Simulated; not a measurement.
# Band structure of Th₂N₂Te

Th₂N₂Te in the tetragonal space group I4/mmm; a = 4.094 Å and c = 13.014 Å. These bands were calculated with the PBEsol functional (a plane-wave cutoff of 420 eV and 10 × 10 × 10 k-points). Dots are the computed points. Zero is the top of the valence band.

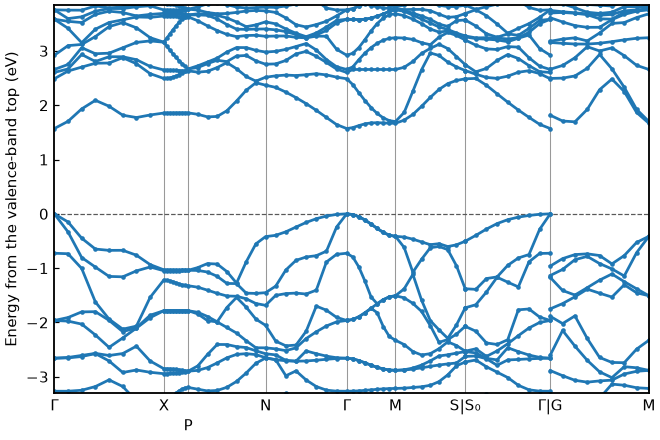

Both band edges lie at Γ on this path. The smallest gap on the path, 1.57 eV, is a vertical one to within 0.01 eV. Gaps from PBEsol tend to fall short of measured ones, often by a third or more. The run leaves out spin–orbit coupling, which for Th and Te splits and shifts bands noticeably.

| point | highest filled (eV) | lowest empty (eV) | difference (eV) |
| --- | --- | --- | --- |
| Γ | 0.00 | 1.57 | 1.57 |
| X | −1.03 | 1.86 | 2.89 |
| P | −1.04 | 1.86 | 2.90 |
| N | −0.42 | 2.37 | 2.79 |
| M | −0.41 | 1.67 | 2.08 |
| S | −0.51 | 2.49 | 2.99 |
| S₀ | −0.51 | 2.49 | 2.99 |
| G | −0.96 | 1.81 | 2.78 |

Run times and hardware (PBEsol, Th2TeN2, 5 atoms, k-mesh 10×10×10, cutoff 420 eV), all on 4 threads of Arm Neoverse V2, shared host:

| run | dense mesh | wall time |
| --- | --- | --- |
| relaxation of atoms | – | 27 s |
| SCF, dense-mesh levels and bands, from a saved state | 12×12×12 | 10 s |
